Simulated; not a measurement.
Geometry relaxation of HBr

System: HBr.
Method: RKS PBE0-D4/def2-TZVP.

Figures and captions count atoms from 1; the log counts them from 0 in places.

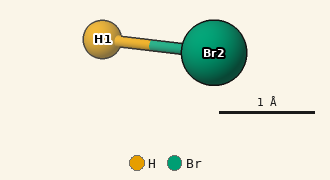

Fig. 1: The structure as given in the input (ball-and-stick view, seen at a tilt; atoms are numbered from 1 in the order of the input). Bond lengths as drawn: Br–H 1.43 Å.

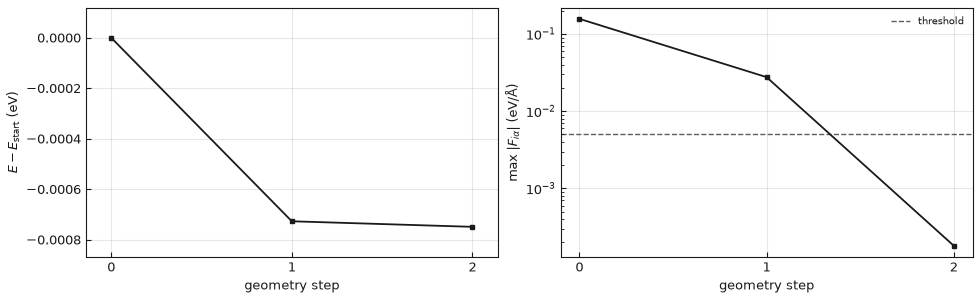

Fig. 2: Progress of the relaxation, step by step (the first geometry is step 0 here and step 1 in the log). No atom moves by more than 0.005 Å after the best rigid fit. Among the contacts that change: H1–Br2 1.428 → 1.421 Å. The energy falls by 0.001 eV in 2 geometry steps. Largest force component: 0.16 eV/Å at the start, 0.00018 eV/Å at the end. (Atoms are counted from 1 in the order of the input.)

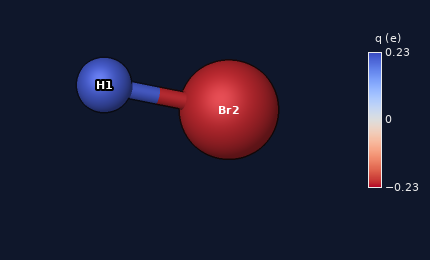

Fig. 3: Mulliken charges, as the colour of each atom (ball-and-stick view, seen at a tilt; atoms are numbered from 1 in the order of the input; Mulliken charges depend strongly on the basis). By element: H +0.22 and Br −0.22 e.

The input and output of the run follow.

Input:
```yaml
crystal:
  periodic: [false, false, false]
  atoms:
    - {symbol: H, position_ang: [1.775109, 0.800677, 1.050328]}
    - {symbol: Br, position_ang: [0.623802, 1.588240, 1.356836]}
basis:
  gaussian: {orbitals: def2-TZVP}
hamiltonian: {xc: pbe0, dispersion: d4}
relax: {f_tol: 0.005, max_steps: 200}
```

Command:
```bash
dft run in.yaml --threads 8 --pin off --events-out ev --progress --plain --max-ram 19148MiB
```

The program's output:
```
Functional definition: PBE0
  name "PBE0"
  cite "Adamo & Barone, J. Chem. Phys. 110, 6158 (1999) doi:10.1063/1.478522"
  cite "Perdew, Burke & Ernzerhof, Phys. Rev. Lett. 77, 3865 (1996) doi:10.1103/PhysRevLett.77.3865"
  parent pbe
  parameter a = 0.25
  parameter kappa = 0.804
  parameter beta = 0.06672455060314922
  exchange = (1 - a)*pbe_x(kappa = kappa, mu = beta*pi^2/3) + a*exact_x
  correlation = pbe_c(beta = beta)
457 factors; their error is unknown
mean field evaluation 1: about -70054.0289 eV, gradient 6.5e0 eV
mean field evaluation 2: about -70054.0929 eV, gradient 3.6e0 eV
mean field evaluation 4: about -70054.1304 eV, gradient 7.0e-2 eV
mean field evaluation 8: about -70054.5720 eV, gradient 5.8e-3 eV
mean field -70054.57202987 eV, -2574.4580374032 hartree, gradient 2.2e-5 eV, S^2 0.000000; 0 other end points of the search recorded, 0 dependent functions left out
the calculation of the forces begins
reference -70054.57204715 eV, -2574.4580380384 hartree; 18, 18 occupied and 36, 36 virtual orbitals, 457 factors
relax step   1: F+E_penalty+E_count = -70054.57755172 eV  Δ(F+E_penalty+E_count) = +0.000e0 eV  max|allowed force component| = 1.573e-1 eV/Å  Δτ_max = 0.0000 Å  (23 SCF iters, accepted)
these checks for a lower state are left out or cut short: starts, cluster_reference, orbital_swaps, neighbouring_geometries, increment
457 factors; their error is unknown
mean field evaluation 16: about -70054.1322 eV, gradient 2.5e-4 eV
mean field -70054.57275904 eV, -2574.4580641998 hartree, gradient 9.2e-6 eV, S^2 0.000000; 0 other end points of the search recorded, 0 dependent functions left out
the calculation of the forces begins
reference -70054.57277632 eV, -2574.4580648348 hartree; 18, 18 occupied and 36, 36 virtual orbitals, 457 factors
relax step   2: F+E_penalty+E_count = -70054.57827880 eV  Δ(F+E_penalty+E_count) = -7.271e-4 eV  max|allowed force component| = 2.765e-2 eV/Å  Δτ_max = 0.0032 Å  (28 SCF iters, accepted)
these checks for a lower state are left out or cut short: starts, cluster_reference, orbital_swaps, neighbouring_geometries, increment
457 factors; their error is unknown
mean field -70054.57278216 eV, -2574.4580650495 hartree, gradient 9.1e-6 eV, S^2 0.000000; 0 other end points of the search recorded, 0 dependent functions left out
the calculation of the forces begins
reference -70054.57279944 eV, -2574.4580656844 hartree; 18, 18 occupied and 36, 36 virtual orbitals, 457 factors
relax step   3: F+E_penalty+E_count = -70054.57830148 eV  Δ(F+E_penalty+E_count) = -2.268e-5 eV  max|allowed force component| = 1.810e-4 eV/Å  Δτ_max = 0.0007 Å  (29 SCF iters, accepted)
457 factors; their error is unknown
mean field evaluation 32: about -70054.1322 eV, gradient 1.2e-4 eV
mean field -70054.57278216 eV, -2574.4580650495 hartree, gradient 9.1e-6 eV, S^2 0.000000; 1 other end points of the search recorded, 0 dependent functions left out
the calculation of the forces begins
reference -70054.57279944 eV, -2574.4580656844 hartree; 18, 18 occupied and 36, 36 virtual orbitals, 457 factors
Total energy: -70054.57831875 eV, -2574.4582685155 hartree
Atom 0 at     1.772028     0.802785     1.051148 Å, force     0.000181    -0.000124    -0.000048 eV/Å
Atom 1 at     0.626883     1.586132     1.356016 Å, force    -0.000181     0.000124     0.000048 eV/Å
Dipole moment:     0.159887    -0.109372    -0.042566 e Å
```

Trajectory as extended XYZ (Å, eV, eV/Å), 3 frames, from step=1 to step=3:
```
2
Properties=species:S:1:pos:R:3:forces:R:3 step=1 energy=-70054.57755
H     1.7751    0.8007    1.0503   -0.1573   0.1076   0.0419
Br    0.6238    1.5882    1.3568    0.1573  -0.1076  -0.0419
2
Properties=species:S:1:pos:R:3:forces:R:3 step=2 energy=-70054.57828
H     1.7726    0.8024    1.0510   -0.0276   0.0189   0.0074
Br    0.6263    1.5865    1.3562    0.0276  -0.0189  -0.0074
2
Properties=species:S:1:pos:R:3:forces:R:3 step=3 energy=-70054.57830
H     1.7720    0.8028    1.0511    0.0002  -0.0001   0.0000
Br    0.6269    1.5861    1.3560   -0.0002   0.0001   0.0000
```

Results in brief:

- outcome: converged
- total energy: −70054.5783 eV
- mean-field energy: −70054.5728 eV
- dispersion energy: −0.0055 eV
- SCF solution under orbital rotations: stable
- largest force (length of the vector) at the end: under 0.001 eV/Å
- dipole moment: 0.95 D
- hardware: 8 threads of AMD EPYC, 31 GiB of memory available, shared host
- wall time: 0.65 s (CPU time 2.8 s)
- peak memory: 0.49 GiB
